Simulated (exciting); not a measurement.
PtSe₂

```
CELL_PARAMETERS angstrom
3.72400 0.00000 0.00000
-1.86200 3.22508 0.00000
0.00000 0.00000 5.06200
ATOMIC_POSITIONS crystal
Pt 0.00000 0.00000 0.00000
Se 0.66667 0.33333 0.75000
Se 0.33333 0.66667 0.25000
```

Space group P-3m1; not relaxed (largest force 0.6 eV/Å).

These are results of Kohn-Sham DFT of a periodic cell, PBE, all-electron LAPW+lo, shipped species files in exciting sodium, not measurements.

The calculation treats all electrons.

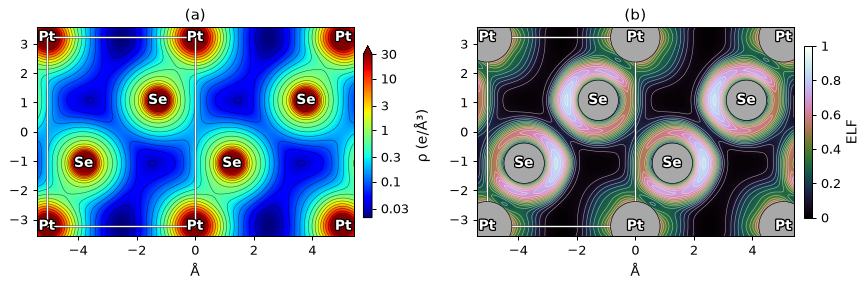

Figure 1. (a) electron density; (b) electron localisation function on the (110) plane of the conventional cell. Grey discs cover the atomic cores in the ELF map.

Question: Interpret the plot.

Answer:
- The section cuts through Pt and Se sites.
- Pt–Se (2.49 Å): ρ is about 0.59 e/Å³ halfway; the ELF peaks at about 0.70 in the valence shell of Se, 1.0 Å from its nucleus, and drops to about 0.25 between the two atoms.
- Between the atoms the lowest density in this plane is 0.02 e/Å³.

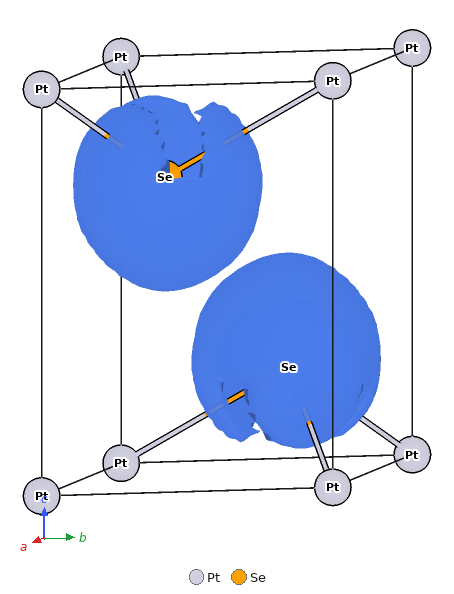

Figure 2. Isosurface of the electron localisation function at 0.6 (blue), seen slightly off an axis. Core shells and regions of very low density are left out. Sticks mark near contacts.

Question: Describe the localisation domains.

Answer: The ELF exceeds this value in two regions wrapped around Se (the valence shell of each), counted in one cell of 3 atoms. Any copies at cell faces, edges or corners count once.

The PBE single point behind this (3 atoms in its input) took 11 min (wall time) on one thread of Arm Neoverse V2. The command was `OMP_NUM_THREADS=1 exciting_smp`. The host was shared with other jobs, which can slow a run.
